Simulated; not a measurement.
# SiC (P6_3mc): C_Si-V_C (Si site 1) basal, q = +1, part 2 of 2

Wanted: the geometry of C_Si-V_C (Si site 1) basal at charge +1 in SiC (P6_3mc), and the states that it brings. We take a cell of 256 host atoms with 1 site emptied and 1 C put on a site of the host.

Plane-wave PAW DFT, LDA; relaxation and single points of a defect supercell at fixed charge in a uniform background.

So far. Step 2 (Relaxation, LDA): Among the atoms that came to bonding distance: C103–C163 1.54 Å (from 1.87); C167–C163 1.54 Å (from 1.87); C172–C163 1.53 Å (from 1.88).

## 3. Levels and charges at this geometry

Level of this step: plane-wave PAW DFT, LDA; single point of a charged defect supercell on the structure relaxed with LDA.

Defect states can disperse in a cell of this size, so the energy is taken again at a 2×2×2 shifted mesh, on the relaxed structure. This run also reports how far each state near the gap is spread, and the spin density at the nuclei.

The sampling is now a 2×2×2 shifted mesh.

Input file qp1_M1.point/input.yaml:

```yaml
crystal:
  checkpoint: "../qp1_M1.relax_smeared.run"
  host: checkpoint
total_charge: 1
basis:
  ecutwfc: 420
  xc_grid: 2
hamiltonian:
  xc: lda
kpoints:
  mp_grid: { grid: [2, 2, 2], shift: [0.5, 0.5, 0.5] }
magnetization:
  spin_polarized: true
  initial_magnetization: 1
  spin_locking: { lock_magnetization: hard }
scf:
  occupations: { method: fermi_dirac, width: 0.01 }
  max_iter: 100
output:
  forces: true
  eigenvalues: true
  charged_corrections:
    epsilon: [7.04, 7.04, 7.36]
    static_epsilon: [10.31, 10.31, 11.01]
    defect_position: [0.458333, 0.416667, 0.484448]
  eigenstates: { localisation: true }
  populations: true
  efg: {}
  band_densities: [{ bands: [v1, v1] }, { bands: [c1, c1] }]
  write_density: true
  write_potential: true
  volumetric_format: npy
  elf: true
checkpoint:
  write: "../qp1_M1.point.run"
  compress: false
  write_wavefunctions: false
  write_every: 100000
```

Started as:

```bash
> dft run input.yaml --threads 12 --pin off --max-ram 56524MiB --backend cuda --events-out ev --progress --plain --runs-dir out
```

What it wrote:

```text
crystal.checkpoint: the structure is that of <dir>, a `relax` run, at its step 7: its result, under lda at a charge of 1 e; 255 atoms read, 1 with a starting moment; this run starts in the magnetic or [...]
[...]
Crystal: 255 atoms, lattice volume = 2595.386 Å³
Basis set: ecut = 420 eV, 50773 PW (Γ), exchange–correlation on 180×180×270 points (8 copies of the dense FFT grid, shifted against one another)
Bands: 765, of which v1, the nominal top of the filled ones, is band 510 counted from 1 (509 counted from 0)
[...]
SCF iter   2: F=—  HF=-108549.421330 eV  |F-HF|=—  |Δ(HF+E_count)|=    1.68e2  Δρ=4.25e-2 (↑4.24e-2 ↓4.25e-2)  dr2=2.25e2  dr2_m=6.48e-2  M=1.000 μB ∫|m|=1.081 μB  β_m=0.47  ethr=3.10e-3  ⟨swp⟩=3.0  H [...]
[...]
SCF iter   5: F=—  HF=-108477.587959 eV  |F-HF|=—  |Δ(HF+E_count)|=   3.10e-2  Δρ=5.83e-4 (↑5.83e-4 ↓4.57e-4)  dr2=2.64e-2  dr2_m=4.94e-4  M=1.000 μB ∫|m|=1.092 μB  β_m=0.76  ethr=2.62e-5  ⟨swp⟩=5.0   [...]
SCF iter   6: F=—  HF=-108477.592095 eV  |F-HF|=—  |Δ(HF+E_count)|=   4.14e-3  Δρ=2.49e-4 (↑2.49e-4 ↓1.90e-4)  dr2=6.82e-3  dr2_m=6.98e-5  M=1.000 μB ∫|m|=1.087 μB  β_m=0.77  ethr=2.59e-6  ⟨swp⟩=3.9   [...]
[...]
SCF 1 converged in 10 iterations: F = -108477.591148 eV  dr2 = 7.23e-8
[...]
SCF converged after 10 iterations
[...]
spilling = 0.009727 (of n_electrons = 1019.000000)
--- Band densities, each state counted as filled ---
[...]
```

Elapsed: 47 s, on 1 × NVIDIA GB200 with 12 threads of Arm Neoverse V2, shared host; peak memory 9.6 GiB.

Under LDA at a 2×2×2 shifted mesh the largest force component on this structure is 0.20 eV/Å, so it isn't at rest in these settings.

From eigenstates.tsv, first k-point; energies on the run's zero. The participation number counts the atoms that a state is spread over, of 255; bands count from 0.

| spin | band | energy (eV) | occupation | participation | largest share on | share |
| --- | --- | --- | --- | --- | --- | --- |
| down | 503 | 9.108 | 1.00 | 148.0 | C95 | 0.02 |
| down | 504 | 9.115 | 1.00 | 154.2 | C254 | 0.01 |
| down | 505 | 9.147 | 1.00 | 164.7 | C196 | 0.01 |
| down | 506 | 9.171 | 1.00 | 168.2 | C23 | 0.01 |
| down | 507 | 9.269 | 1.00 | 176.2 | C53 | 0.01 |
| down | 508 | 9.329 | 1.00 | 132.5 | C255 | 0.01 |
| down | 509 | 11.266 | 0.00 | 16.9 | C163 | 0.18 |
| down | 510 | 11.470 | 0.00 | 16.7 | C163 | 0.14 |
| down | 511 | 11.673 | 0.00 | 12.3 | Si147 | 0.21 |
| down | 512 | 12.239 | 0.00 | 205.1 | Si83 | 0.01 |
| down | 513 | 12.294 | 0.00 | 230.0 | Si147 | 0.01 |
| up | 504 | 9.113 | 1.00 | 151.7 | C254 | 0.01 |
| up | 505 | 9.145 | 1.00 | 164.5 | C196 | 0.01 |
| up | 506 | 9.166 | 1.00 | 167.0 | C23 | 0.01 |
| up | 507 | 9.267 | 1.00 | 175.8 | C53 | 0.01 |
| up | 508 | 9.327 | 1.00 | 130.6 | C255 | 0.01 |
| up | 509 | 10.900 | 1.00 | 8.2 | C163 | 0.32 |
| up | 510 | 11.355 | 0.00 | 13.5 | Si83 | 0.21 |
| up | 511 | 11.639 | 0.00 | 10.8 | Si147 | 0.21 |
| up | 512 | 12.234 | 0.00 | 201.4 | Si83 | 0.01 |
| up | 513 | 12.289 | 0.00 | 228.2 | Si147 | 0.01 |
| up | 514 | 12.366 | 0.00 | 149.6 | Si147 | 0.02 |

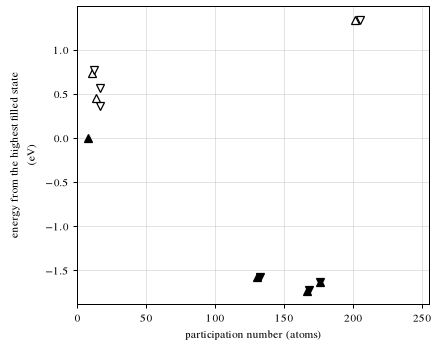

States next to the filling edge at the first k-point: energy against spread. Filled marks are occupied, open marks empty; triangles up and down are the spins.

Under LDA at the first k-point of a 2×2×2 shifted mesh, the highest filled state is spin up, spread over 8 of 255 atoms, and the lowest empty one, 0.37 eV above it, is spin down, spread over 17 of 255 atoms.

The largest moments in the atoms' spheres: C163 0.19, Si83 0.02, C174 0.01, Si169 0.01, Si243 0.01, Si179 0.01 μB.

Isotropic hyperfine couplings from the contact spin densities (Fermi contact term with core polarisation, no dipolar part), the largest:

| atom | isotope | distance from the centre (Å) | contact spin density (e/Å³) | A (MHz) |
| --- | --- | --- | --- | --- |
| Si243 | 29Si | 3.87 | 0.439 | -57.8 |
| Si83 | 29Si | 2.41 | 0.438 | -57.7 |
| Si179 | 29Si | 3.87 | 0.431 | -56.8 |
| Si169 | 29Si | 3.89 | 0.407 | -53.5 |
| C163 | 13C | 1.44 | 0.168 | 28.0 |
| C174 | 13C | 5.39 | 0.0985 | 16.4 |
| Si89 | 29Si | 3.13 | 0.118 | -15.6 |
| Si153 | 29Si | 3.13 | 0.116 | -15.3 |
| C247 | 13C | 5.36 | 0.0881 | 14.7 |
| C119 | 13C | 5.36 | 0.0851 | 14.2 |

From the caveats of place-levels on the LDA run of this state at a 2×2×2 shifted mesh, each cut to its opening words:

- charge +1 (1 μB): it parts from the run at its places by a charge that spreads by about 2.1 Å along one vector (1.8 Å or more is wide), by its potential at epsilon [7.04, 7.04, [...]
- charge +1 (1 μB): it set out from the moments of a save, which an earlier run chose

## 4. Outcome

- charge: +1
- total moment: 1.00 μB, locked in the input
- energy gained in the first finished relaxation of this state as set up: 10.20 eV, from the randomly displaced start
- largest displacement from the ideal sites: 0.50 Å
- atoms nearest to the centre: C 1.44, C 2.17, C 2.17, C 2.21, Si 2.40, Si 2.40, Si 2.41 Å
- highest filled state at the first k-point: spin up, spread over 8 of 255 atoms
- lowest empty state at the first k-point: 0.37 eV above it, spin down, spread over 17 of 255 atoms

What this shows: At charge +1 the cell relaxes by 10.20 eV from its start (a figure that depends in part on that start) in its first finished relaxation; after the last one (LDA) atoms stand up to 0.50 Å from the ideal sites; at the first k-point the highest filled state is spread over 8 of 255 atoms and the lowest empty one lies 0.37 eV above it. place-levels (LDA) holds charge +1 at 1 μB. The energy fell by 10.203 eV from the randomly displaced start; against the sites as typed, C163 ends farthest off, by 0.50 Å, once the mean shift is taken out. Against a neutral run at the same places, place-levels reads the difference in charge as wide (2.11 Å where it is widest against the cell, wide from 1.84 Å); the carrier so read can be that of either run. Limits: LDA makes the gap too small and tends to spread out bound carriers; force components of up to 0.20 eV/Å remain in a run at the final settings.

[Logs are printed without paths, hosts, clocks, repeated set-up lines and the standing remarks that a program may print on its own settings, such as how far it seeks lower states.]

[Hosts, paths, dates, database ids (printed as entryN), source tags and the programs' standing remarks are cut or masked in the printed files.]

[A defect's name tells the site on which it was built; relaxed atoms can leave that site.]

[For some hosts the program warned that the k-mesh of the response run may be too coarse for force constants and the static dielectric constant; such warnings are not shown here.]
